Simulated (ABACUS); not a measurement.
Band-structure run of P

P (4 atoms in the cell), computed with Kohn-Sham DFT of a periodic cell, PBEsol, SPMS ONCV 1.0 PBE, no spin polarisation (ABACUS 3.10.1).

The structure derives from a Materials Project entry. It belongs to a series of runs on one base structure; here: bands on the converged density.

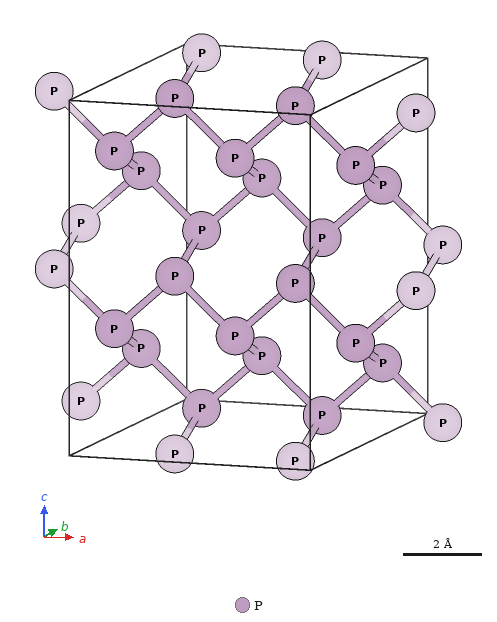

*The structure (ball-and-stick view of the 2 × 2 repeat of the cell, with the vacuum cut short, seen slightly off an axis; neighbours outside the cell are drawn fainter).*

Input
```
INPUT_PARAMETERS
suffix              P
calculation         nscf
basis_type          pw
pseudo_dir          ./
symmetry            -1
dft_functional      pbesol
ecutwfc             60.0
pseudo_rcut         7
nspin               1
nbands              20
ks_solver           dav
smearing_method     fd
smearing_sigma      0.00367493
scf_thr             1e-08
scf_nmax            100
mixing_type         broyden
mixing_beta         0.7
init_chg            file
pw_diag_thr         1e-07
out_band            1
kpar                4
```

File STRU
```
ATOMIC_SPECIES
P 30.9738 15_P_5_1.8_1.9_pbe_n_v1.0.upf

LATTICE_CONSTANT
1.8897261246

LATTICE_VECTORS
3.2837277200 0.0000000000 0.0000000000
0.0000000000 34.8570309900 0.0000000000
0.0000000000 0.0000000000 4.6320847100

ATOMIC_POSITIONS
Direct

P
0.0
4
0.5000000000 0.9702614300 0.9078492800 1 1 1
0.5000000000 0.0297385700 0.0921507200 1 1 1
0.0000000000 0.0297385700 0.4078492800 1 1 1
0.0000000000 0.9702614300 0.5921507200 1 1 1
```

File KPT
```
K_POINTS
16
Line
0.00000000 0.00000000 0.00000000 10 // G
-0.50000000 0.00000000 0.00000000 10 // X
-0.50000000 0.00000000 -0.50000000 10 // S
0.00000000 0.00000000 -0.50000000 10 // Y
0.00000000 0.00000000 0.00000000 10 // G
0.00000000 -0.50000000 0.00000000 10 // Z
-0.50000000 -0.50000000 0.00000000 10 // U
-0.50000000 -0.50000000 -0.50000000 10 // R
0.00000000 -0.50000000 -0.50000000 10 // T
0.00000000 -0.50000000 0.00000000 1 // Z
0.00000000 0.00000000 -0.50000000 10 // Y
0.00000000 -0.50000000 -0.50000000 1 // T
-0.50000000 -0.50000000 0.00000000 10 // U
-0.50000000 0.00000000 0.00000000 1 // X
-0.50000000 0.00000000 -0.50000000 10 // S
-0.50000000 -0.50000000 -0.50000000 1 // R
```

Machine: 4 threads of AMD EPYC (Zen 3), 192 GiB of memory available, shared host.

Launched with:
```bash
OMP_NUM_THREADS=1 mpirun -np 4 abacus > log
```

What the program printed
```
ABACUS v3.10.1

               Atomic-orbital Based Ab-initio Computation at UStc

 ------------------------------------------------------------------------------------

 READING GENERAL INFORMATION
                           global_out_dir = OUT.P/
                           global_in_card = INPUT
                               pseudo_dir = ./
                              orbital_dir =
                                    DSIZE = 4
                                    GSIZE = 1

 READING UNITCELL INFORMATION
                                    ntype = 1
                  lattice constant (Bohr) = 1.88973
              lattice constant (Angstrom) = 1

 READING ATOM TYPE 1
                               atom label = P
                      L=0, number of zeta = 1
                      L=1, number of zeta = 1
                      L=2, number of zeta = 1
             number of atom for this type = 4

                        TOTAL ATOM NUMBER = 4
DIRECT COORDINATES
    atom                   x                   y                   z     mag                  vx                  vy                  vz
taud_P1            0.5000000000        0.9702614300        0.9078492800  0.0000        0.0000000000        0.0000000000        0.0000000000
taud_P2            0.5000000000        0.0297385700        0.0921507200  0.0000        0.0000000000        0.0000000000        0.0000000000
taud_P3            0.0000000000        0.0297385700        0.4078492800  0.0000        0.0000000000        0.0000000000        0.0000000000
taud_P4            0.0000000000        0.9702614300        0.5921507200  0.0000        0.0000000000        0.0000000000        0.0000000000

                          Volume (Bohr^3) = 3577.92
                             Volume (A^3) = 530.192

 Lattice vectors: (Cartesian coordinate: in unit of a_0)
             +3.28373                  +0                  +0
                   +0             +34.857                  +0
                   +0                  +0            +4.63208
 Reciprocal vectors: (Cartesian coordinate: in unit of 2 pi/a_0)
            +0.304532                  -0                  +0
                   -0          +0.0286886                  -0
                   +0                  -0           +0.215886
 The esolver type has been set to : ksdft_pw

                PAO radial cut off (Bohr) = 7

 Read in pseudopotential file is 15_P_5_1.8_1.9_pbe_n_v1.0.upf
                     pseudopotential type = NC
          exchange-correlation functional = PBE
                 nonlocal core correction = 1
                        valence electrons = 5
                                     lmax = 2
                           number of zeta = 2
                     number of projectors = 6
                           L of projector = 0
                           L of projector = 0
                           L of projector = 1
                           L of projector = 1
                           L of projector = 2
                           L of projector = 2
 XC functional updated to : pbesol
          exchange-correlation functional = PBESOL
     initial pseudo atomic orbital number = 16

 SETUP THE ELECTRONS NUMBER
             electron number of element P = 5
       total electron number of element P = 20
            AUTOSET number of electrons:  = 20
                           occupied bands = 10
                                   NBANDS = 20
                                   NLOCAL = 36

 SETUP THE PLANE WAVE BASIS
 energy cutoff for charge/potential (unit:Ry) = 240
            fft grid for charge/potential = [ 32, 360, 45 ]
                        fft grid division = [ 1, 1, 1 ]
        big fft grid for charge/potential = [ 32, 360, 45 ]
                                     nbxx = 518400
                                     nrxx = 518400

 SETUP PLANE WAVES FOR CHARGE/POTENTIAL
                    number of plane waves = 224905
                         number of sticks = 7831

 PARALLEL PW FOR CHARGE/POTENTIAL
     PROC   COLUMNS(POT)             PW
        1           7831         224905
 --------------- sum -------------------
        1           7831         224905
                            number of |g| = 30649
                                  max |g| = 21.7092
                                  min |g| = 0

----------- Double Check Mixing Parameters Begin ------------
mixing_type: broyden
mixing_beta: 0.7
mixing_gg0: 1
mixing_gg0_min: 0.1
mixing_ndim: 8
----------- Double Check Mixing Parameters End ------------

 SETUP K-POINTS
                                    nspin = 1
                                   nkstot = 124
K-POINTS DIRECT COORDINATES
 KPOINTS    DIRECT_X    DIRECT_Y    DIRECT_Z  WEIGHT
       1  0.00000000  0.00000000  0.00000000  1.0000
       2 -0.05000000  0.00000000  0.00000000  1.0000
       3 -0.10000000  0.00000000  0.00000000  1.0000
       4 -0.15000000  0.00000000  0.00000000  1.0000
       5 -0.20000000  0.00000000  0.00000000  1.0000
       6 -0.25000000  0.00000000  0.00000000  1.0000
       7 -0.30000000  0.00000000  0.00000000  1.0000
       8 -0.35000000  0.00000000  0.00000000  1.0000
       9 -0.40000000  0.00000000  0.00000000  1.0000
      10 -0.45000000  0.00000000  0.00000000  1.0000
      11 -0.50000000  0.00000000  0.00000000  1.0000
      12 -0.50000000  0.00000000 -0.05000000  1.0000
      13 -0.50000000  0.00000000 -0.10000000  1.0000
      14 -0.50000000  0.00000000 -0.15000000  1.0000
      15 -0.50000000  0.00000000 -0.20000000  1.0000
      16 -0.50000000  0.00000000 -0.25000000  1.0000
      17 -0.50000000  0.00000000 -0.30000000  1.0000
      18 -0.50000000  0.00000000 -0.35000000  1.0000
      19 -0.50000000  0.00000000 -0.40000000  1.0000
      20 -0.50000000  0.00000000 -0.45000000  1.0000
      21 -0.50000000  0.00000000 -0.50000000  1.0000
      22 -0.45000000  0.00000000 -0.50000000  1.0000
      23 -0.40000000  0.00000000 -0.50000000  1.0000
      24 -0.35000000  0.00000000 -0.50000000  1.0000
      25 -0.30000000  0.00000000 -0.50000000  1.0000
      26 -0.25000000  0.00000000 -0.50000000  1.0000
      27 -0.20000000  0.00000000 -0.50000000  1.0000
      28 -0.15000000  0.00000000 -0.50000000  1.0000
      29 -0.10000000  0.00000000 -0.50000000  1.0000
      30 -0.05000000  0.00000000 -0.50000000  1.0000
[... 94 further k points ...]

           k-point number in this process = 31
       minimum distributed K point number = 31

[... K-POINTS CARTESIAN COORDINATES: 31 rows ...]

[... K-POINTS DIRECT COORDINATES: 31 rows ...]

 SETUP PLANE WAVES FOR WAVE FUNCTIONS
     energy cutoff for wavefunc (unit:Ry) = 60
              fft grid for wave functions = [ 32, 360, 45 ]
                    number of plane waves = 35425
                         number of sticks = 2291

 PARALLEL PW FOR WAVE FUNCTIONS
     PROC   COLUMNS(POT)             PW
        1           2291          35425
 --------------- sum -------------------
        1           2291          35425

 SETUP NONLOCAL PSEUDOPOTENTIALS IN PLANE WAVE BASIS
 P non-local projectors:
 projector 1 L=0
 projector 2 L=0
 projector 3 L=1
 projector 4 L=1
 projector 5 L=2
 projector 6 L=2
      TOTAL NUMBER OF NONLOCAL PROJECTORS = 72

 Init Non-Local PseudoPotential table :
 Init Non-Local-Pseudopotential done.

                                     npwx = 28153

 Make real space PAO into reciprocal space.
       max mesh points in Pseudopotential = 701
     dq(describe PAO in reciprocal space) = 0.01
                                    max q = 934

 number of pseudo atomic orbitals for P is 2
WARNING: norm of atomic wavefunction # 1 of atomic type P is 0.999978, renormalized
WARNING: norm of atomic wavefunction # 2 of atomic type P is 0.998948, renormalized

 -------------------------------------------
 NONSELF-CONSISTENT
 -------------------------------------------

                                 init_chg = file
 try to read charge from file
 Read in the charge density: OUT.P//P-CHARGE-DENSITY.restart

 PW ALGORITHM --------------- ION=   1  ELEC=   1--------------------------------

 k(1/124) Iter steps (avg)=23 threshold=1e-07
 k(2/124) Iter steps (avg)=27 threshold=1e-07
 k(3/124) Iter steps (avg)=34 threshold=1e-07
 k(4/124) Iter steps (avg)=23 threshold=1e-07
 k(5/124) Iter steps (avg)=24 threshold=1e-07
 k(6/124) Iter steps (avg)=27 threshold=1e-07
 k(7/124) Iter steps (avg)=26 threshold=1e-07
 k(8/124) Iter steps (avg)=27 threshold=1e-07
 k(9/124) Iter steps (avg)=28 threshold=1e-07
 k(10/124) Iter steps (avg)=30 threshold=1e-07
 k(11/124) Iter steps (avg)=22 threshold=1e-07
 k(12/124) Iter steps (avg)=24 threshold=1e-07
 k(13/124) Iter steps (avg)=25 threshold=1e-07
 k(14/124) Iter steps (avg)=26 threshold=1e-07
 k(15/124) Iter steps (avg)=25 threshold=1e-07
 k(16/124) Iter steps (avg)=31 threshold=1e-07
 k(17/124) Iter steps (avg)=29 threshold=1e-07
 k(18/124) Iter steps (avg)=23 threshold=1e-07
 k(19/124) Iter steps (avg)=20 threshold=1e-07
 k(20/124) Iter steps (avg)=19 threshold=1e-07
 k(21/124) Iter steps (avg)=17 threshold=1e-07
 k(22/124) Iter steps (avg)=16 threshold=1e-07
 k(23/124) Iter steps (avg)=19 threshold=1e-07
 k(24/124) Iter steps (avg)=19 threshold=1e-07
 k(25/124) Iter steps (avg)=32 threshold=1e-07
 k(26/124) Iter steps (avg)=25 threshold=1e-07
 k(27/124) Iter steps (avg)=26 threshold=1e-07
 k(28/124) Iter steps (avg)=30 threshold=1e-07
 k(29/124) Iter steps (avg)=36 threshold=1e-07
 k(30/124) Iter steps (avg)=38 threshold=1e-07
 k(31/124) Iter steps (avg)=41 threshold=1e-07
[... levels at 31 k points of this process ...]

 Density error is 0.00000000000
                          Error Threshold = 1.00000000000e-07
----------------------------------------------------------
     Energy           Rydberg                 eV
----------------------------------------------------------
 E_KohnSham     -55.0863344570       -749.4880305487
 E_KS(sigma->0) -55.0863328462       -749.4880086332
 E_Harris       -55.0863344570       -749.4880305487
 E_band         -13.9713223262       -190.0895922305
 E_one_elec     -783.0476337286      -10653.9096241263
 E_Hartree      393.3890594858       5352.3327398685
 E_xc           -16.0985450960       -219.0319428159
 E_Ewald        350.6707881033       4771.1208403561
 E_entropy(-TS) -0.0000032215        -0.0000438311
 E_descf        0.0000000000         0.0000000000
 E_exx          0.0000000000         0.0000000000
 E_Fermi        -0.2089909987        -2.8434684124
----------------------------------------------------------

 charge density convergence is achieved
 final etot is -749.48803055 eV
 EFERMI = -2.8434684124 eV

 STATE ENERGY(eV) AND OCCUPATIONS    NSPIN == 1
 1/31 kpoint (Cartesian) = 0.0000 0.0000 0.0000 (28153 pws)
       1       -18.4827      0.0161290
       2       -15.9831      0.0161290
       3       -12.5934      0.0161290
       4       -9.11940      0.0161290
       5       -7.94467      0.0161290
       6       -7.93393      0.0161290
       7       -6.77733      0.0161290
       8       -5.17564      0.0161290
       9       -4.95702      0.0161290
      10       -3.28281      0.0161266
      11       -2.41326    2.95627e-06
      12       -1.86816    5.44779e-11
      13      -0.756054    1.19276e-20
      14     -0.0163289    4.48106e-27
      15        1.09790    9.40354e-37
      16        1.36262    4.72032e-39
      17        1.64810    1.56439e-41
      18        1.81612    5.43118e-43
      19        2.18673    3.28006e-46
      20        2.40214    4.41364e-48

 2/31 kpoint (Cartesian) = -0.015227 0.0000 0.0000 (28129 pws)
       1       -18.4525      0.0161290
       2       -15.9516      0.0161290
       3       -12.6020      0.0161290
       4       -9.09645      0.0161290
       5       -7.96332      0.0161290
       6       -7.90692      0.0161290
       7       -6.98089      0.0161290
       8       -5.38607      0.0161290
       9       -4.94502      0.0161290
      10       -3.27350      0.0161261
      11       -2.38497    1.67909e-06
      12       -1.59901    2.50236e-13
      13      -0.477936    4.57982e-23
      14      -0.212065    2.24658e-25
      15        1.12861    5.08791e-37
      16        1.39629    2.40739e-39
      17        1.68287    7.80435e-42
      18        1.84975    2.77233e-43
      19        2.22182    1.62574e-46
      20        2.42008    3.08294e-48

 3/31 kpoint (Cartesian) = -0.030453 0.0000 0.0000 (28091 pws)
       1       -18.3619      0.0161290
       2       -15.8572      0.0161290
       3       -12.6347      0.0161290
       4       -9.02855      0.0161290
       5       -8.04778      0.0161290
       6       -7.82637      0.0161290
       7       -7.46506      0.0161290
       8       -5.85402      0.0161290
       9       -4.91372      0.0161290
      10       -3.28454      0.0161267
      11       -2.30059    3.10600e-07
      12      -0.877998    1.36694e-19
      13      -0.681355    2.67749e-21
      14       0.194612    6.59434e-29
      15        1.21464    9.10494e-38
      16        1.49685    3.22152e-40
      17        1.78708    9.70814e-43
      18        1.94176    4.40148e-44
      19        2.18722    3.24799e-46
      20        2.32595    2.02579e-47

 4/31 kpoint (Cartesian) = -0.045680 0.0000 0.0000 (28055 pws)
       1       -18.2114      0.0161290
       2       -15.7001      0.0161290
       3       -12.7128      0.0161290
       4       -8.91884      0.0161290
       5       -8.28815      0.0161290
       6       -8.02318      0.0161290
       7       -7.69383      0.0161290
       8       -6.28968      0.0161290
       9       -4.87892      0.0161290
      10       -3.34913      0.0161284
      11       -2.16183    1.93618e-08
      12       -1.23712    1.79899e-16
      13       0.122608    2.78346e-28
      14       0.872712    8.49707e-35
      15        1.27267    2.85280e-38
      16        1.66356    1.14827e-41
      17        1.68260    7.84643e-42
      18        1.96065    3.01678e-44
      19        2.08594    2.46210e-45
      20        2.14179    8.05809e-46

 5/31 kpoint (Cartesian) = -0.060906 0.0000 0.0000 (28051 pws)
       1       -18.0017      0.0161290
       2       -15.4806      0.0161290
       3       -12.8692      0.0161290
       4       -8.77351      0.0161290
       5       -8.76633      0.0161290
       6       -8.51237      0.0161290
       7       -7.51223      0.0161290
       8       -6.50157      0.0161290
       9       -4.87158      0.0161290
      10       -3.47922      0.0161290
      11       -1.97279    4.41582e-10
      12       -1.74473    4.61385e-12
      13       0.694293    3.01300e-33
      14       0.830901    1.96079e-34
      15        1.23106    6.55676e-38
      16        1.71464    4.13402e-42
      17        1.89517    1.11756e-43
      18        2.19535    2.76044e-46
      19        2.20350    2.34533e-46
      20        2.24322    1.05976e-46

 6/31 kpoint (Cartesian) = -0.076133 0.0000 0.0000 (28087 pws)
       1       -17.7341      0.0161290
       2       -15.1993      0.0161290
       3       -13.1357      0.0161290
       4       -9.42370      0.0161290
       5       -8.84930      0.0161290
       6       -8.60377      0.0161290
       7       -7.28658      0.0161290
       8       -6.50297      0.0161290
       9       -4.93529      0.0161290
      10       -3.68418      0.0161290
      11       -2.10214    5.86841e-09
      12       -1.74449    4.59232e-12
      13     0.00839582    2.73290e-27
      14       0.213689    4.50268e-29
      15        1.40547    2.00344e-39
      16        1.99513    1.51377e-44
      17        2.18906    3.13051e-46
      18        2.48695    8.09375e-49
      19        2.51548    4.57452e-49
      20        2.69206    1.33859e-50

[... levels at 25 further k points ...]

 --------------------------------------------
 !FINAL_ETOT_IS -749.4880305487344 eV
 --------------------------------------------

 Output bands in file: OUT.P/BANDS_1.dat
```

Standard output
```
ABACUS v3.10.1

               Atomic-orbital Based Ab-initio Computation at UStc

 dft_functional readin is: pbesol
 dft_functional in pseudopot file is: PBE
 Please make sure this is what you need
 UNIFORM GRID DIM        : 32 * 360 * 45
 UNIFORM GRID DIM(BIG)   : 32 * 360 * 45
 ---------------------------------------------------------
 ---------------------------------------------------------
 SPIN    KPOINTS         PROCESSORS  THREADS
 1       124             4           4
 ---------------------------------------------------------
 Use plane wave basis
 ---------------------------------------------------------
 ELEMENT NATOM       XC
 P       4
 ---------------------------------------------------------
 Initial plane wave basis and FFT box
 ---------------------------------------------------------
 -------------------------------------------
 NONSELF-CONSISTENT :
 -------------------------------------------
 START CHARGE      : file
 ITER       ETOT/eV          EDIFF/eV         DRHO     TIME/s
 DA1     -7.49488031e+02   0.00000000e+00   0.0000e+00 335.33
```

Summary

- outcome: converged
- space group (tolerance 0.01 Å): Pmna (53)
- electrons treated: 20
- Fermi energy of the self-consistent step: −2.844 eV
- gap on the band path: 0.86 eV
- wall time: 5.7 min (CPU time 22 min)
- peak memory: 2.3 GiB
